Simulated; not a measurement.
## Single-point calculation of C$_{4}$N$_{2}$NiO$_{2}$

System: C$_{4}$N$_{2}$NiO$_{2}$ (cis-Ni(CN)2(CO)2), multiplicity 3.
Method: UKS PBE0-D4/def2-TZVP.

The geometry comes from this level: PBE0-D4/def2-SVP.

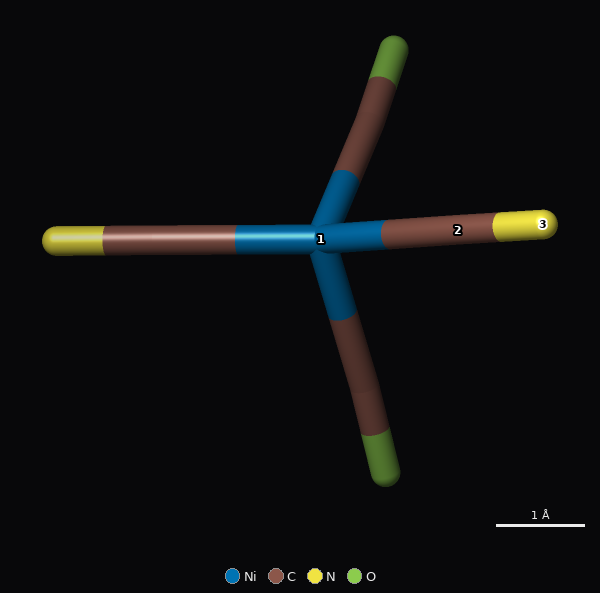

**Figure 1.** The input geometry (stick view, seen at a tilt; atoms are numbered from 1 in the order of the input). Sticks mark near contacts. Bond lengths as drawn: C–N 1.16 Å, C–Ni 1.94 to 2.01 Å and C–O 1.12 Å.

### Input file
```yaml
crystal:
  periodic: [false, false, false]
  atoms:
    - {symbol: Ni, position_ang: [0.361316, 0.361537, -0.002925]}
    - {symbol: C, position_ang: [1.622771, -0.353300, -1.289163]}
    - {symbol: N, position_ang: [2.355450, -0.816939, -2.065381]}
    - {symbol: C, position_ang: [-0.343759, 1.633062, 1.278771]}
    - {symbol: N, position_ang: [-0.801536, 2.371837, 2.052689]}
    - {symbol: C, position_ang: [-1.305109, 0.154309, -1.112770]}
    - {symbol: O, position_ang: [-2.205871, 0.136676, -1.781517]}
    - {symbol: C, position_ang: [0.164185, -1.295919, 1.122097]}
    - {symbol: O, position_ang: [0.152554, -2.191262, 1.798210]}
basis:
  gaussian: {orbitals: def2-TZVP, initial_orbitals: start.molden}
magnetization: {spin_polarized: true, initial_magnetization: 2}
hamiltonian: {xc: pbe0, dispersion: d4}
scf: {omitted_lower_state_checks: [starts]}
output: {orbitals: {seedname: orbitals}}
```

Run on 4 threads of Arm Neoverse N1, 23 GiB of memory available, shared host.

Launch command:
```bash
dft run in.yaml --threads 4 --pin off --events-out ev --progress --plain --max-ram 8704MiB
```

### What the program printed
```
Functional definition: PBE0
  name "PBE0"
  cite "Adamo & Barone, J. Chem. Phys. 110, 6158 (1999) doi:10.1063/1.478522"
  cite "Perdew, Burke & Ernzerhof, Phys. Rev. Lett. 77, 3865 (1996) doi:10.1103/PhysRevLett.77.3865"
  parent pbe
  parameter a = 0.25
  parameter kappa = 0.804
  parameter beta = 0.06672455060314922
  exchange = (1 - a)*pbe_x(kappa = kappa, mu = beta*pi^2/3) + a*exact_x
  correlation = pbe_c(beta = beta)
these checks for a lower state are left out or cut short: starts
1870 factors; their error is unknown
mean field evaluation 1: about -52241.7226 eV, gradient 1.4e2 eV
mean field evaluation 2: about -52248.4152 eV, gradient 6.8e0 eV
mean field evaluation 4: about -52248.9595 eV, gradient 6.9e-2 eV
mean field evaluation 8: about -52249.0984 eV, gradient 2.5e-5 eV
mean field -52249.09835762 eV, -1920.1189489318 hartree, gradient 2.5e-5 eV, S^2 2.011859; 0 other end points of the search recorded, 0 dependent functions left out
reference -52249.09838838 eV, -1920.1189500620 hartree; 42, 40 occupied and 251, 253 virtual orbitals, 1870 factors
Total energy: -52249.33324232 eV, -1920.1275807851 hartree
Checks for a lower state left out: starts
```

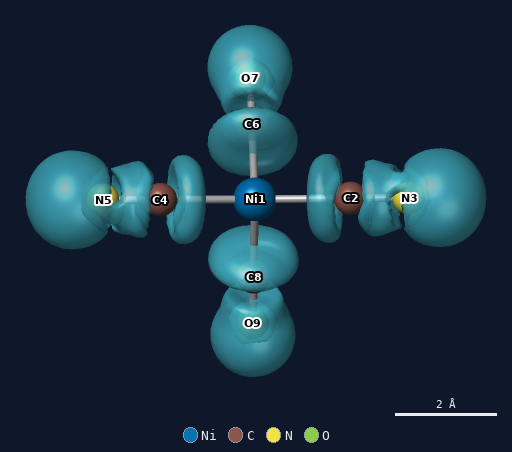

**Figure 2.** Isosurface of the electron localisation function at 0.75 (cyan), seen at a tilt. Core shells and regions of very low density are left out. Along the contacts the grid gives the following. C–O (1.12 Å): the ELF peaks at about 0.85 between the atoms; a multiple bond by its length, whose ELF region spreads away from the axis. C–N (1.16 Å): the ELF peaks at about 0.85 between the atoms (a multiple bond by its length, whose ELF region spreads away from the axis).

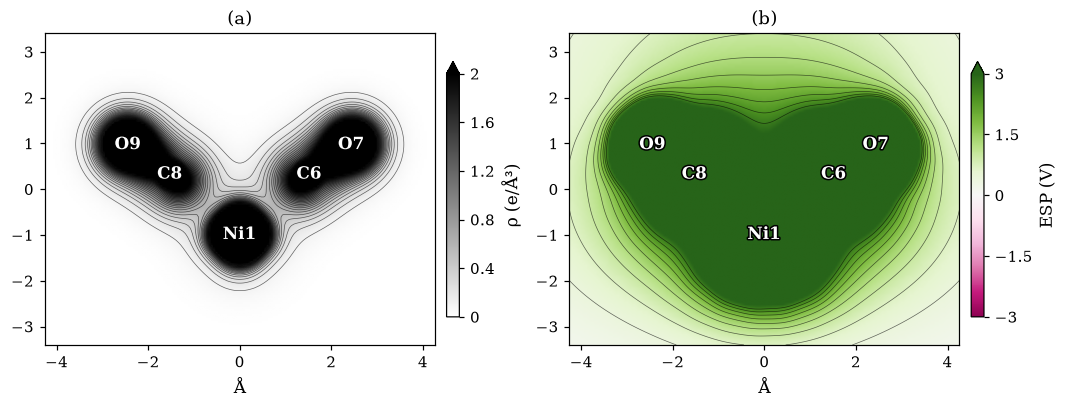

**Figure 3.** (a) electron density; (b) molecular electrostatic potential on the plane of atoms C6, Ni1 and C8. The section cuts through Ni, C and O sites. C–O (1.12 Å): ρ at the midpoint is about 4.3 e/Å³. C–Ni (2.01 Å): ρ at the midpoint is about 0.58 e/Å³. The potential has no marked negative region in this plane.

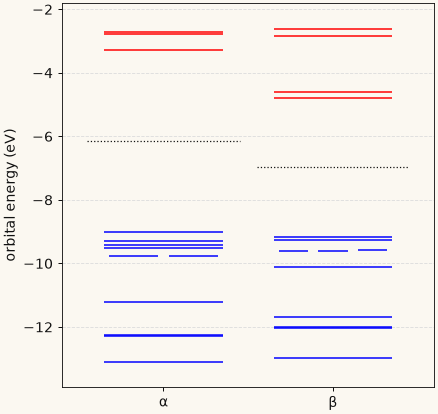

**Figure 4.** Orbital energies near the frontier for α and β spins; the dotted line parts filled from empty levels, and levels within 0.02 eV of each other stand side by side. α: highest filled −9.01 eV, lowest empty −3.28 eV, 5.73 eV apart; β: highest filled −9.15 eV, lowest empty −4.79 eV, 4.36 eV apart.

### Key numbers

```json
{"quantity": "outcome", "value": "converged"}
{"quantity": "total energy", "value": "−52249.3332 eV"}
{"quantity": "mean-field energy", "value": "−52249.0984 eV"}
{"quantity": "dispersion energy", "value": "−0.2349 eV"}
{"quantity": "⟨S²⟩", "value": "2.012"}
{"quantity": "SCF solution under orbital rotations", "value": "stable"}
{"quantity": "HOMO (either spin)", "value": "−9.01 eV"}
{"quantity": "LUMO (either spin)", "value": "−4.79 eV"}
{"quantity": "wall time", "value": "37 s (CPU time 2.4 min)"}
{"quantity": "peak memory", "value": "1.4 GiB"}
```
